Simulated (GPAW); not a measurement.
# Electron bands of CaF₂

Fluorite (CaF₂) (space group Fm3̄m, No. 225), a = 5.462 Å. The bands below were calculated in GPAW with the LDA functional (a plane-wave cutoff of 600 eV). Dots are the computed points. Zero is the top of the valence band.

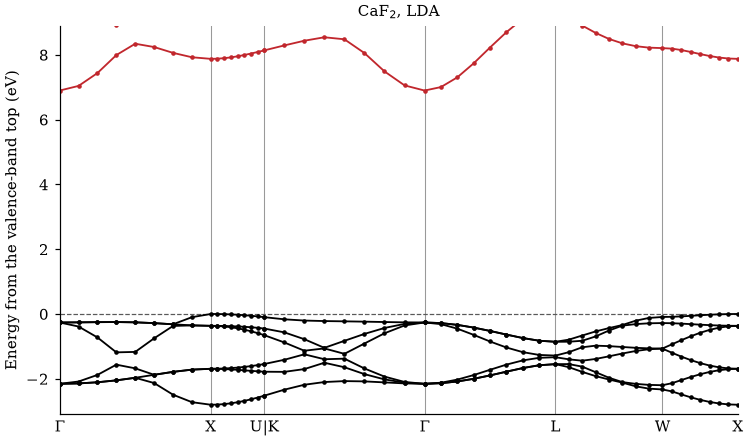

## Questions

1. Where on the path does the valence band peak?
2. Where does the lowest empty state lie?
3. Is the gap on this path direct, and how large is it?

## Answers

1. At X.
2. At Γ.
3. Indirect, 6.90 eV; the smallest vertical gap is 7.16 eV.

Gaps from LDA tend to fall short of measured ones, often by a third or more.

Wall times in the study that this comes from, which may hold more runs than are used here (GPAW, LDA, CaF2, 3 atoms, cutoff 600 eV), all on 8 MPI ranks of AMD EPYC 9R45 (Zen 5), shared host:

| run | k-mesh | wall time |
| --- | --- | --- |
| SCF | 8×8×8 | 4 s |
| bands | – | 4.1 s |

Each time is that of one step. Some steps read the files of earlier runs, which need not all be listed here.
